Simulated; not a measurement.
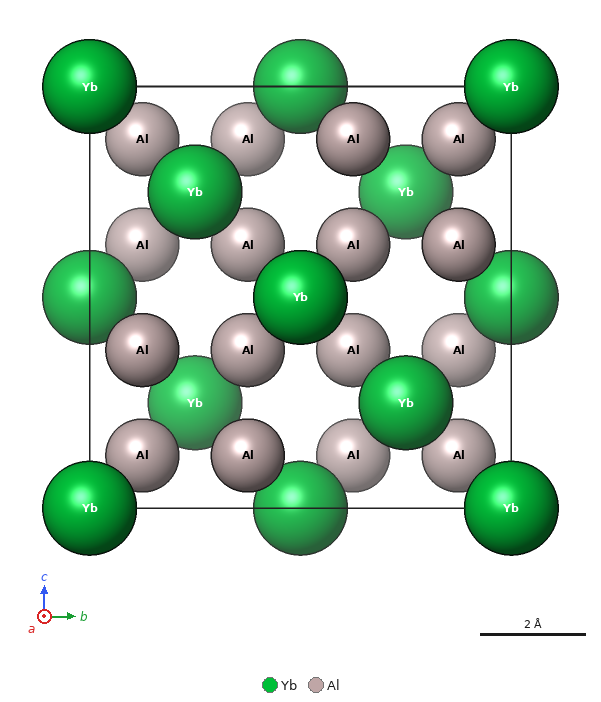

Figure 1. The structure (spheres-only view of the cell 4 times as large as that of the calculation, set on its symmetry axes, along the a axis).

Run report: YbAl$_{2}$, single-point calculation

The run: single-point calculation of YbAl$_{2}$ (Fd-3m, 6 atoms in the cell). Method and program: DFT, PBE, plane waves, PAW, Ueff = 6 eV on Yb f, no spin polarisation.

The structure derives from a Materials Project entry.

The input
```yaml
crystal:
  lattice:
    - [0.0, 4.0373081764, 4.0373081764]
    - [4.0373081764, 0.0, 4.0373081764]
    - [4.0373081764, 4.0373081764, 0.0]
  atoms:
    - { symbol: Yb, position: [0.25, 0.25, 0.25] }
    - { symbol: Yb, position: [0.0, 0.0, 0.0] }
    - { symbol: Al, position: [0.625, 0.125, 0.625] }
    - { symbol: Al, position: [0.625, 0.625, 0.125] }
    - { symbol: Al, position: [0.125, 0.625, 0.625] }
    - { symbol: Al, position: [0.625, 0.625, 0.625] }
basis:
  ecutwfc: 300
  ecutrho_ratio: 4
kpoints:
  mp_grid: { grid: [4, 4, 4] }
hamiltonian:
  xc: pbe
  hubbard: { sites: [{ species: Yb, l: f, u_eff: 6.0 }] }
scf:
  occupations: { method: gaussian, width: 0.05 }
output:
  forces: true
  stress: true
  eigenvalues: true
  populations: true
  hubbard: { sites: [{ species: Yb, l: f }] }
```

Machine: 2 threads of Arm Neoverse V1, 24 GiB of memory available, shared host.

Run as:
```bash
dft run input.yaml --threads 2 --pin off --max-ram 5120MiB --backend cpu --events-out ev --progress --plain --runs-dir out
```

Log
```
Warning: basis.ecutwfc = 300 eV is below the records' recommended 420 eV, and the density's cutoff is lower with it unless basis.ecutrho_ratio is high enough to keep the records' density cutoff: compare with a run at a higher cutoff
Warning: basis.ecutrho_ratio = 4 (ecutrho = 1200 eV) is below the records' recommended 1680 eV
Yb: projections on atomic orbitals take those of the free atom [Kr 4d10] 4f14 5s2 5p6 5d0 6s2, of charge +0.00 (hamiltonian.pseudopotentials.projection_atoms); the dataset's partial waves leave at most 1.5e-4 of an orbital's norm unspanned inside its sphere
Al: projections on atomic orbitals take those of the free atom [Ne] 3s2 3p1, of charge +0.00 (hamiltonian.pseudopotentials.projection_atoms); the dataset's partial waves leave at most 3.3e-8 of an orbital's norm unspanned inside its sphere
Engine: dft, aarch64-unknown-linux-gnu
Pseudopotentials: kind: paw
Pseudopotential: Yb, paw, valence charge 24, recommended cutoff 420 eV (normal), Yb.paw
Pseudopotential: Al, paw, valence charge 3, recommended cutoff 420 eV (normal), Al.paw
Functional definition: PBE
  parameter kappa = 0.804
  parameter beta = 0.06672455060314922
  exchange = pbe_x(kappa = kappa, mu = beta*pi^2/3)
  correlation = pbe_c(beta = beta)
Crystal: 6 atoms, lattice volume = 131.615 Å³
Basis set: ecut = 300 eV, 1471 PW (Γ), exchange–correlation on 72×72×72 points (8 copies of the dense FFT grid, shifted against one another)
Bands: 36, of which v1, the nominal top of the filled ones, is band 30 counted from 1 (29 counted from 0)
Symmetry: 48 space group operations
Space group: Fd-3m (ITA 227), of the structure as read, at distance tolerance 5.1e-5 Å
k-points: 8 of 64
Non-local potential: Yb, projectors of the file, l = 0: 3, l = 1: 2, l = 2: 2, l = 3: 3
Non-local potential: Al, projectors of the file, l = 0: 2, l = 1: 2, l = 2: 1
PAW form: soft (Blöchl's): semilocal exchange-correlation on the pseudo side does not see the compensation charge
PAW one-centre angular grid: Yb, 590 points (default); XC on 64 Gauss nodes
PAW one-centre angular grid: Al, 110 points (default); XC on 64 Gauss nodes
Initial density: superposition of atomic densities (chi_scale 0.1, normalization cell)
Initial wavefunctions: pseudopotential atomic-orbital guess
Functional: x = pbe(κ = 0.804, μ = 0.2195149727645171), c = pbe(β = 0.06672455060314922)
iter 1 solved again at ethr=1.80e-3 eV; its pass at ethr=3.10e-3 eV (dr2=1.08e0 eV) is discarded
SCF iter   1: F=—  HF=-29741.464548 eV  |F-HF|=—  |Δ(HF+E_count)|=         —  Δρ=3.13e-2  dr2=1.08e0  ethr=1.80e-3  ⟨swp⟩=1.0  Hψ=1504  notcnv=0
preconditioner: auto → Kerker (q_TF=auto, 2.393 Å⁻¹)  [metal: Δε(μ)=0.028 eV  Ē_g=9.006 eV  σ=0.050 eV  W_gap=0.30  n_scr=26 (ndim 8)  ℏωp=24.2 eV  f_vac=0.000  D(μ)=7.06/eV (n_scr^D=64)]
SCF iter   2: F=—  HF=-29741.528309 eV  |F-HF|=—  |Δ(HF+E_count)|=   6.38e-2  Δρ=1.56e-2  dr2=3.31e-1  ethr=1.79e-3  ⟨swp⟩=2.4  Hψ=490  notcnv=0
preconditioner: auto → Resta (q_TF=auto, 2.393 Å⁻¹)  ε∞=9.3  [insulator: Δε(μ)=0.080 eV  Ē_g=8.431 eV  σ=0.050 eV  W_gap=0.74  n_scr=26 (ndim 8)  ℏωp=24.2 eV  f_vac=0.000  D(μ)=3.94/eV (n_scr^D=26)  ε∞_Penn≈9.3]
SCF iter   3: F=—  HF=-29741.439175 eV  |F-HF|=—  |Δ(HF+E_count)|=   8.91e-2  Δρ=1.82e-2  dr2=3.73e-1  ethr=5.52e-4  ⟨swp⟩=2.0  Hψ=613  notcnv=0  defer=7
SCF iter   4: F=—  HF=-29741.363219 eV  |F-HF|=—  |Δ(HF+E_count)|=   7.60e-2  Δρ=5.63e-3  dr2=3.97e-2  ethr=5.52e-4  ⟨swp⟩=2.6  Hψ=561  notcnv=0  defer=7
SCF iter   5: F=—  HF=-29741.354042 eV  |F-HF|=—  |Δ(HF+E_count)|=   9.18e-3  Δρ=1.30e-3  dr2=2.48e-3  ethr=6.62e-5  ⟨swp⟩=2.0  Hψ=509  notcnv=0  defer=7
SCF iter   6: F=—  HF=-29741.353620 eV  |F-HF|=—  |Δ(HF+E_count)|=   4.22e-4  Δρ=2.29e-4  dr2=8.06e-5  ethr=4.14e-6  ⟨swp⟩=1.8  Hψ=444  notcnv=0  defer=7
SCF iter   7: F=—  HF=-29741.353618 eV  |F-HF|=—  |Δ(HF+E_count)|=   1.59e-6  Δρ=5.56e-5  dr2=7.07e-6  ethr=1.34e-7  ⟨swp⟩=1.2  Hψ=325  notcnv=0  defer=7
SCF iter   8: F=—  HF=-29741.353618 eV  |F-HF|=—  |Δ(HF+E_count)|=   6.51e-7  Δρ=8.31e-6  dr2=1.00e-7  ethr=1.67e-10  ⟨swp⟩=7.5  Hψ=1451  notcnv=0
SCF iter   9: F=-29741.353618 eV  HF=-29741.353618 eV  |F-HF|=1.00e-8  |Δ(HF+E_count)|=   1.10e-8  Δρ=2.70e-6  dr2=9.84e-9  ethr=1.67e-10  ⟨swp⟩=4.0  Hψ=934  notcnv=0
SCF 1 converged in 9 iterations: F = -29741.353618 eV  dr2 = 9.84e-9
  greatest PAW one-centre occupation: 0.996 electrons in one spin orbital (limit 2), on the Yb atom at site 1 (counted from 0), in its partial waves of l = 0
```

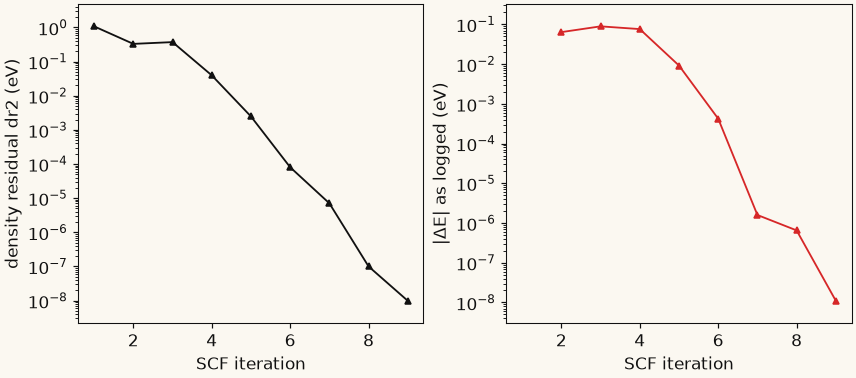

Figure 2. Convergence of the self-consistent field: density residual dr2 and size of the energy change against the SCF iteration. The residual falls almost steadily, with no more than small rises.

```
SCF converged after 9 iterations
Free energy (F): -29741.353618 eV
Harris-Foulkes:  -29741.353618 eV  (|F-HF|=1.00e-8)
Internal energy: -29741.347465 eV  (E = F + TS)
E sigma→0 (E₀):  -29741.350542 eV
Entropy (-TS):   -0.006152 eV (-1.025 meV/atom)
Fermi energy:    9.174847 eV
--- Per-component energies (eV) ---
  E_band       = -14.215664
  E_kinetic    = 793.899060
  E_local      = -14505.781036  (includes V_loc(G=0)·N_el)
  E_nonlocal   = 1168.801589
  E_hartree    = 6472.433825
  E_xc         = -482.165705
  E_vxc        = -518.208010  (∫ρ·V_xc dr)
  E_hubbard    = 0.428380  (on-site DFT+U / exact-exchange correction)
  E_vhub       = -82.712584  (the Hubbard potential's part of the band-sum identity)
  E_paw        = -16595.858868  (= ΣΔE_a)
  E_vpaw       = 184.930792  (= ΣTr[D̂ρ^β])
  E_aug_tail   = -0.000007  (compensation charges beyond the density's cutoff)
  E_ewald      = -6593.104703
  E_smearing   = -0.006152  (= −TS)
  E_closure    = -0.000000  (closes the sum)
  Σ components = -29741.353618   (vs F -29741.353618, Δ=0.00e0)
--- Forces (eV/Å), atoms counted from 1 ---
  atom   1  Yb    -0.00000000     0.00000000     0.00000000
  atom   2  Yb    -0.00000000     0.00000000    -0.00000000
  atom   3  Al     0.00000000    -0.00000000    -0.00000000
  atom   4  Al     0.00000000     0.00000000     0.00000000
  atom   5  Al     0.00000000    -0.00000000     0.00000000
  atom   6  Al     0.00000000    -0.00000000    -0.00000000
  max |Σ_I F_I| component: 1.16e-17 eV/Å
--- Stress (GPa, compression-positive) ---
       -2.073668      -0.000000       0.000000
       -0.000000      -2.073668      -0.000000
        0.000000       0.000000      -2.073668
  P = ⅓ Tr σ = -2.0737 GPa (-20.737 kbar)
--- Band table (eV; the first three rows and the last of 8) ---
  k-point 0: bands = ["-40.8379", "-40.8116", "-13.4434", "-13.4434", "-13.4434", "-13.2720", "-13.2720", "-13.2720", "0.6097", "5.9284", "6.7482", "6.7482", "6.7482", "7.3584", "7.3584", "7.3584", "7.4877", "7.5387", "7.5387", "7.5387", "7.6490", "7.6490", "7.6490", "7.6946", "7.7058", "7.7058", "7.7058", "7.7927", "7.7927", "7.7927", "8.1528", "8.1528", "9.7961", "12.4356", "12.4356", "12.4356"]
  k-point 1: bands = ["-40.8352", "-40.8146", "-13.4544", "-13.4544", "-13.4450", "-13.2747", "-13.2611", "-13.2611", "1.0394", "4.3611", "6.2641", "6.2641", "6.4011", "7.4657", "7.4657", "7.5183", "7.5387", "7.5391", "7.5391", "7.5520", "7.5697", "7.5697", "7.6051", "7.6328", "7.6328", "7.6432", "7.6658", "7.9920", "7.9920", "9.0779", "9.0779", "9.2148", "11.0053", "11.4549", "12.6802", "12.6802"]
  k-point 2: bands = ["-40.8313", "-40.8182", "-13.4644", "-13.4644", "-13.4477", "-13.2761", "-13.2514", "-13.2514", "1.8558", "2.9738", "5.9836", "5.9836", "6.1661", "7.4543", "7.4543", "7.5407", "7.5407", "7.5407", "7.5548", "7.5693", "7.5693", "7.5744", "7.6128", "7.6220", "7.6220", "7.6409", "7.6690", "8.2166", "8.2166", "9.6832", "10.0846", "10.0846", "11.5615", "11.7877", "11.7877", "13.2314"]
  k-point 7: bands = ["-40.8248", "-40.8248", "-13.4871", "-13.4871", "-13.3608", "-13.3608", "-13.2311", "-13.2311", "2.6364", "2.6364", "4.9323", "4.9323", "7.4861", "7.4861", "7.4967", "7.4967", "7.5271", "7.5271", "7.5442", "7.5442", "7.5737", "7.5737", "7.6053", "7.6053", "7.6302", "7.6302", "8.2620", "8.2620", "8.4693", "8.4693", "10.6743", "10.6743", "11.8406", "11.8406", "12.4661", "12.4661"]
Occupation matrices written to [file]
--- Löwdin populations: 6 sites ---
  site symbol       q [e]
     0     Yb     24.0664
     1     Yb     24.0664
     2     Al      2.9351
     3     Al      2.9351
     4     Al      2.9351
     5     Al      2.9351
  spilling = 0.002115 (of n_electrons = 60.000000)
--- Occupation matrices: 2 shells (run DFT+U table (all-electron-ortho-atomic); ε = 2.26e-4) ---
  Yb0 f_4F: site group Td (-43m)
  Yb0 f_4F -      Tr n = 6.9641  λ = 0.994 0.994 0.994 0.995 0.995 0.995 0.995  [3× z3 0.33 (T2 1.00) T2(1.00) | 3× z(x2-y2) 0.33 (T1 1.00) T1(1.00) | xyz 1.00 (A1 1.00) A1(1.00)]
  Yb1 f_4F: site group Td (-43m)
  Yb1 f_4F -      Tr n = 6.9641  λ = 0.994 0.994 0.994 0.995 0.995 0.995 0.995  [3× z3 0.33 (T2 1.00) T2(1.00) | 3× z(x2-y2) 0.33 (T1 1.00) T1(1.00) | xyz 1.00 (A1 1.00) A1(1.00)]
  Tr n, λ and their labels are of the run-group-symmetrised matrices; stabiliser: 96 of 96 elements of G0×{1,Θ} (closed), max defect 5.6e-15 at τ = 4.8e-5
```

File populations.tsv
```
# site	symbol	l	j	q
# orbitals = lowdin
# n_electrons = 60.000000
# spilling = 0.002115
# projection_atom_Yb: [Kr 4d10] 4f14 5s2 5p6 5d0 6s2
# projection_atom_Al: [Ne] 3s2 3p1
0	Yb	0_5S	-	1.951440
0	Yb	0_6S	-	0.383887
0	Yb	1_5P	-	5.966794
0	Yb	2_5D	-	1.821105
0	Yb	3_4F	-	13.943139
1	Yb	0_5S	-	1.951440
1	Yb	0_6S	-	0.383887
1	Yb	1_5P	-	5.966794
1	Yb	2_5D	-	1.821105
1	Yb	3_4F	-	13.943139
2	Al	0_3S	-	0.832734
2	Al	1_3P	-	2.102352
3	Al	0_3S	-	0.832734
3	Al	1_3P	-	2.102352
4	Al	0_3S	-	0.832734
4	Al	1_3P	-	2.102352
5	Al	0_3S	-	0.832734
5	Al	1_3P	-	2.102352
```

Results in brief

| quantity | value |
| --- | --- |
| outcome | converged |
| space group (tolerance 0.01 Å) | Fd-3m (227) |
| electrons treated | 60 |
| free energy | −29741.3536 eV |
| Fermi energy | 9.175 eV |
| gap on the k-point mesh | none (metallic) |
| pressure | −2.07 GPa |
| largest force (length of the vector) | under 0.001 eV/Å |
| wall time | 2.4 s (CPU time 4.2 s) |
| peak memory | 0.37 GiB |

Settings chosen away from the usual ones: volume x 1.040. These settings are looser than, or depart from, a standard set-up, so the numbers are not reference values for this system. The program warns: the cutoff is below the recommended one. DFT+U on an f shell has many self-consistent states, and spin–orbit coupling is left out here.
